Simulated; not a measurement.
# TiN (quartet): wave-function methods side by side, def2-QZVPP

Aim: climb from Hartree-Fock through coupled cluster for TiN (quartet) at one geometry and basis, and see what each rung misses.

Method: def2-QZVPP, core rule «outside noble gas», up to 10 orbitals frozen; program: unnamed code, Gaussian basis.

To be run: UHF; ROHF; CCSD(T) on UHF.

## (1) The geometry

The geometry is a PBE0/def2-TZVP stationary point (not a proven minimum) of the parent state, kept for this charge and spin.

2 atoms, charge 0, spin multiplicity 4.

Atoms are counted from 1 here; the program's logs count them from 0.

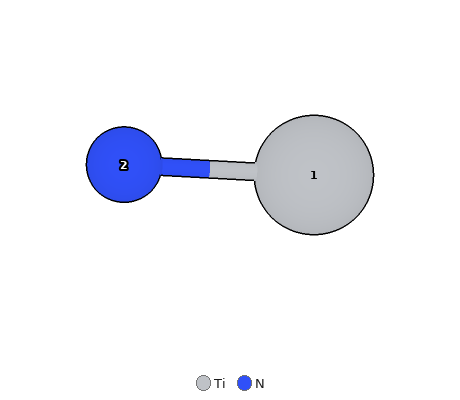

The structure; titanium light grey, nitrogen blue; atoms are numbered from 1 in the order of the file.

As a file:

```
atom   x (Å)   y (Å)   z (Å)
 Ti1  0.0000  0.0000  0.0000
  N2  0.0000  0.0000  2.0396
```

In the tables R marks a restricted open-shell determinant and U an unrestricted one; energies count from the table's Hartree-Fock row.

## (2) UHF

Input file in.yaml:

```yaml
crystal:
  periodic: [false, false, false]
  atoms:
    - {symbol: Ti, position_ang: [0.000000, 0.000000, 0.000000]}
    - {symbol: N, position_ang: [0.000000, 0.000000, 2.039600]}
basis:
  gaussian: {orbitals: "def2-QZVPP.json"}
magnetization: {spin_polarized: true, initial_magnetization: 3}
hamiltonian: {xc: hf}
output: {orbitals: {seedname: orbitals}}
```

On the command line:

```
dft run in.yaml --threads 1 --pin off --events-out ev --progress --plain --max-ram 2816MiB --backend cpu
```

The program printed:

```text
Functional definition: HF
  name "HF"
  cite "Fock, Z. Phys. 61, 126 (1930) doi:10.1007/BF01340294"
  parent pbe
  exchange = exact_x
  correlation = 0
866 factors; their error is unknown
mean field evaluation 1: about -24557.3768 eV, gradient 3.3e1 eV
mean field evaluation 2: about -24532.4958 eV, gradient 8.6e1 eV
mean field evaluation 4: about -24564.4859 eV, gradient 2.7e0 eV
mean field evaluation 8: about -24564.6498 eV, gradient 1.1e0 eV
mean field evaluation 16: about -24566.4127 eV, gradient 2.2e-1 eV
mean field evaluation 32: about -24519.6142 eV, gradient 7.2e1 eV
mean field evaluation 64: about -24566.3918 eV, gradient 4.0e-1 eV
mean field evaluation 96: about -24566.6890 eV, gradient 1.1e-3 eV
mean field evaluation 128: about -24566.5293 eV, gradient 8.1e-1 eV
mean field evaluation 160: about -24566.5959 eV, gradient 2.3e0 eV
mean field evaluation 192: about -24564.1725 eV, gradient 4.8e-1 eV
mean field evaluation 224: about -24564.1733 eV, gradient 5.7e0 eV
mean field evaluation 256: about -24566.5663 eV, gradient 2.7e-3 eV
mean field evaluation 288: about -24566.5392 eV, gradient 2.4e-1 eV
mean field evaluation 320: about -24566.4694 eV, gradient 1.2e0 eV
mean field evaluation 352: about -24566.6442 eV, gradient 2.4e-1 eV
mean field evaluation 384: about -24566.6102 eV, gradient 1.5e0 eV
mean field evaluation 416: about -24565.8468 eV, gradient 1.7e0 eV
mean field evaluation 448: about -24563.9295 eV, gradient 7.5e0 eV
mean field evaluation 480: about -24566.5163 eV, gradient 1.3e-1 eV
mean field evaluation 512: about -24565.2197 eV, gradient 2.4e0 eV
mean field evaluation 544: about -24566.4532 eV, gradient 6.8e-1 eV
mean field evaluation 576: about -24566.2334 eV, gradient 3.9e-1 eV
mean field evaluation 608: about -24565.6916 eV, gradient 6.8e-1 eV
mean field evaluation 640: about -24566.6890 eV, gradient 3.2e-6 eV
mean field evaluation 672: about -24565.8413 eV, gradient 2.0e0 eV
mean field evaluation 704: about -24566.0838 eV, gradient 1.9e0 eV
mean field evaluation 736: about -24566.8086 eV, gradient 1.2e-5 eV
mean field evaluation 768: about -24566.7799 eV, gradient 1.2e-1 eV
mean field evaluation 800: about -24566.4666 eV, gradient 5.3e0 eV
mean field evaluation 832: about -24538.6368 eV, gradient 7.7e1 eV
mean field evaluation 864: about -24566.6887 eV, gradient 5.2e-2 eV
mean field evaluation 896: about -24566.4382 eV, gradient 8.1e-1 eV
mean field evaluation 928: about -24564.1506 eV, gradient 6.0e0 eV
mean field evaluation 960: about -24566.4080 eV, gradient 3.9e-1 eV
mean field evaluation 992: about -24566.6235 eV, gradient 1.5e0 eV
mean field -24566.80860276 eV, -902.8135641705 hartree, gradient 1.9e-6 eV, S^2 4.688786; 29 other end points of the search recorded, 0 dependent functions left out
reference -24566.80860276 eV, -902.8135641705 hartree; 16, 13 occupied and 134, 137 virtual orbitals, 866 factors
Total energy: -24566.80860276 eV, -902.8135641705 hartree
```

It took 1.8 min on 1 thread of AMD EPYC 7R13, shared host; peak memory 0.4 GiB.

From the report: ⟨S²⟩ of the determinant 4.689 (pure quartet: 3.75). The determinant of HF (⟨S²⟩ 4.69) is far from a pure spin state, so its energy mixes those of several spin states; that is harmless only where they are near-degenerate.

## (3) ROHF

in.yaml: that of step 2 with these lines changed.

```diff
@@ -7,3 +7,3 @@
   gaussian: {orbitals: "def2-QZVPP.json"}
-magnetization: {spin_polarized: true, initial_magnetization: 3}
+magnetization: {spin_polarized: false, initial_magnetization: 3}
 hamiltonian: {xc: hf}
```

The command is unchanged.

The program printed:

```text
Functional definition: HF
  name "HF"
  cite "Fock, Z. Phys. 61, 126 (1930) doi:10.1007/BF01340294"
  parent pbe
  exchange = exact_x
  correlation = 0
866 factors; their error is unknown
mean field evaluation 1: about -24556.6333 eV, gradient 4.4e1 eV
mean field evaluation 2: about -24468.3157 eV, gradient 1.5e2 eV
mean field evaluation 4: about -24564.1270 eV, gradient 7.7e0 eV
mean field evaluation 8: about -24564.4166 eV, gradient 4.4e-1 eV
mean field evaluation 16: about -24564.4423 eV, gradient 2.9e-1 eV
mean field evaluation 32: about -24564.6513 eV, gradient 1.2e-4 eV
mean field evaluation 64: about -24563.0654 eV, gradient 2.1e0 eV
mean field evaluation 96: about -24564.4755 eV, gradient 3.4e0 eV
mean field evaluation 128: about -24564.4737 eV, gradient 1.1e0 eV
mean field evaluation 160: about -24564.7555 eV, gradient 1.4e0 eV
mean field evaluation 192: about -24564.0935 eV, gradient 1.7e0 eV
mean field evaluation 224: about -24564.0038 eV, gradient 2.9e0 eV
mean field evaluation 256: about -24564.6688 eV, gradient 4.8e-3 eV
mean field evaluation 288: about -24562.3593 eV, gradient 3.0e1 eV
mean field evaluation 320: about -24563.2277 eV, gradient 1.9e0 eV
mean field evaluation 352: about -24563.8213 eV, gradient 1.7e1 eV
mean field evaluation 384: about -24565.1118 eV, gradient 1.5e0 eV
mean field evaluation 416: about -24564.7826 eV, gradient 5.0e0 eV
mean field evaluation 448: about -24564.6264 eV, gradient 9.0e-1 eV
mean field evaluation 480: about -24564.4627 eV, gradient 2.2e-1 eV
mean field evaluation 512: about -24563.6006 eV, gradient 4.6e0 eV
mean field evaluation 544: about -24564.7863 eV, gradient 9.5e-1 eV
mean field evaluation 576: about -24563.9741 eV, gradient 2.7e0 eV
mean field -24565.49597038 eV, -902.7653258203 hartree, gradient 1.1e-6 eV, S^2 3.750000; 14 other end points of the search recorded, 0 dependent functions left out
reference -24565.49597038 eV, -902.7653258203 hartree; 16, 13 occupied and 134, 137 virtual orbitals, 866 factors
Total energy: -24565.49597038 eV, -902.7653258203 hartree
```

Wall time 45 s (1 thread of AMD EPYC 7R13, shared host); peak memory 0.39 GiB.

(Part 1 of 2 ends here.)
